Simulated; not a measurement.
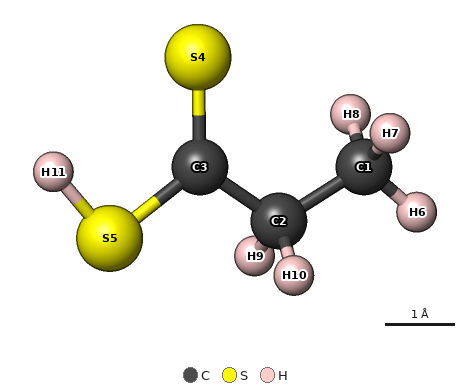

Fig. 1: The structure (ball-and-stick view, seen at a tilt; atoms are numbered from 1 in the order of the input).

**Single-point calculation of C3H6S2**

C3H6S2, computed with RKS PBE0/6-31G*.

The geometry comes from this level: PBE0-D4/def2-TZVP.

**Input file**
```yaml
crystal:
  periodic: [false, false, false]
  atoms:
    - {symbol: C, position_ang: [-1.084063, 0.682319, 0.878044]}
    - {symbol: C, position_ang: [-0.004750, 0.589891, -0.178239]}
    - {symbol: C, position_ang: [0.602546, -0.774984, -0.373250]}
    - {symbol: S, position_ang: [0.114957, -2.128103, 0.375644]}
    - {symbol: S, position_ang: [1.907896, -0.716337, -1.528139]}
    - {symbol: H, position_ang: [-1.455862, 1.707292, 0.937597]}
    - {symbol: H, position_ang: [-0.701617, 0.394074, 1.858118]}
    - {symbol: H, position_ang: [-1.919969, 0.021527, 0.646435]}
    - {symbol: H, position_ang: [-0.394957, 0.908642, -1.153200]}
    - {symbol: H, position_ang: [0.812207, 1.287499, 0.043579]}
    - {symbol: H, position_ang: [2.189014, -2.028922, -1.485888]}
basis:
  gaussian: {orbitals: "6-31G*", final_grid: {core_spheres: 5, valence_spheres: 4, degree: 11}}
hamiltonian: {xc: {name: PBE0}, pseudopotentials: {relativity: none}}
```

Run as:
```bash
dft run in.yaml --threads 4 --pin off --events-out ev --progress --plain --max-ram 10444MiB
```

**What the program printed**
```
Functional definition: PBE0
  name "PBE0"
  cite "Adamo & Barone, J. Chem. Phys. 110, 6158 (1999) doi:10.1063/1.478522"
  cite "Perdew, Burke & Ernzerhof, Phys. Rev. Lett. 77, 3865 (1996) doi:10.1103/PhysRevLett.77.3865"
  parent pbe
  parameter a = 0.25
  parameter kappa = 0.804
  parameter beta = 0.06672455060314922
  exchange = (1 - a)*pbe_x(kappa = kappa, mu = beta*pi^2/3) + a*exact_x
  correlation = pbe_c(beta = beta)
962 factors; integrals over basis functions are off by at most 8.1e-4 eV
mean field evaluation 1: about -24862.7759 eV, gradient 4.0e1 eV
mean field evaluation 2: about -24861.4248 eV, gradient 4.5e1 eV
mean field evaluation 4: about -24866.6220 eV, gradient 3.2e0 eV
mean field evaluation 8: about -24866.9861 eV, gradient 4.3e-1 eV
mean field evaluation 16: about -24866.9866 eV, gradient 2.1e-4 eV
mean field -24866.98664054 eV, -913.8449035909 hartree, gradient 3.3e-5 eV, S^2 0.000000; 0 other end points of the search recorded, 0 dependent functions left out
reference -24866.98666869 eV, -913.8449046255 hartree; 28, 28 occupied and 67, 67 virtual orbitals, 962 factors
Total energy: -24866.98666869 eV, -913.8449046255 hartree
```

**Key numbers**

| quantity | value |
| --- | --- |
| outcome | converged |
| total energy | −24866.9867 eV |
| SCF solution under orbital rotations | stable |
| hardware | 4 threads of Arm Neoverse V2, 23 GiB of memory available, shared host |
| peak memory | 0.17 GiB |

Timing: the run behind this (11 atoms in its input) took 0.5 s of wall time on 4 threads of Arm Neoverse V2. The machine was shared with other jobs. The program was a development build.
